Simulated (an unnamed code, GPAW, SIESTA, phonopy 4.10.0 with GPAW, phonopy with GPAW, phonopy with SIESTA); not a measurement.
System: GaSb, space group F-43m.

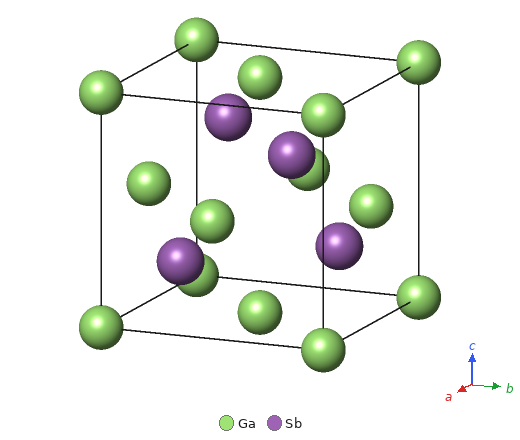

The structure (gallium green, antimony purple). Some periodic images of atoms are drawn too.

Symmetry: F-43m, No. 216, cubic system. Conventional cell: a = 6.049 Å, b = 6.049 Å, c = 6.049 Å, α = 90.00°, β = 90.00°, γ = 90.00°. Nearest to Ga lie 4 Sb at 2.62 Å. Nearest to Sb lie 4 Ga at 2.62 Å. Farther neighbours are not listed.

```xyz
2
Lattice="0.0000 3.0247 3.0247 3.0247 0.0000 3.0247 3.0247 3.0247 0.0000" Properties=species:S:1:pos:R:3 pbc="T T T"
Ga    0.0000    0.0000    0.0000
Sb    1.5124    1.5124    1.5124
```

Method: DFT LDA, scalar-relativistic, plane waves, GPAW PAW setups (phonopy 4.10.0 with GPAW 26.7.0). Settings: cutoff 600 eV, smearing width 0.1 eV, 12×12×12 k-mesh, own relaxed cell on, 1×1×1 supercell, displacement 0.02 Å, n displaced cells 2.

No LO-TO term; unit eigenvectors of the mass-weighted matrix.

The database entry behind the starting cell differs from later determinations by our own check (about 0.4 % long), so it need not match the best structure at ambient conditions.

Q: Give the vibrational modes at Γ at this level of theory.

2 atoms give 6 modes, of which three are translations at zero and 3 are optical. In the optical mode the centre of mass rests, so Ga takes the share M(Sb)/(M(Ga) + M(Sb)) = 64 % of the kinetic energy. The highest mode in this list at Γ, 226.8 cm⁻¹, has its largest share on Ga (64 % of the kinetic energy).

Modes at Γ, with each element's share of the kinetic energy:

```tsv
mode	frequency (cm⁻¹)	symmetry	Ga %	Sb %
1	0.0	T2	36	64
2	0.0	T2	36	64
3	0.0	T2	36	64
4	226.8	T2	64	36
5	226.8	T2	64	36
6	226.8	T2	64	36
```

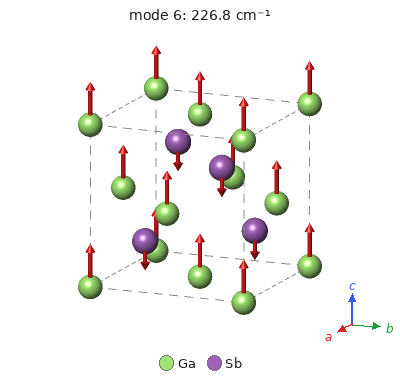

Displacement patterns of mode 6 at Γ; arrows are exaggerated.

Measured cost: 73 s on 4 MPI ranks of Intel Xeon Platinum 8488C (Sapphire Rapids), shared host (GPAW, forces on displaced supercells, LDA, GaSb, 2 atoms, k-mesh 12×12×12, supercell 1×1×1).

[Host names and launcher messages were left out of these logs when they were recorded.]

[Logs are printed without paths, hosts, clocks, repeated set-up lines and the standing remarks that a program may print on its own settings, such as how far it seeks lower states.]

[Hosts, paths, dates, database ids (printed as entryN), source tags and the programs' standing remarks are cut or masked in the printed files.]
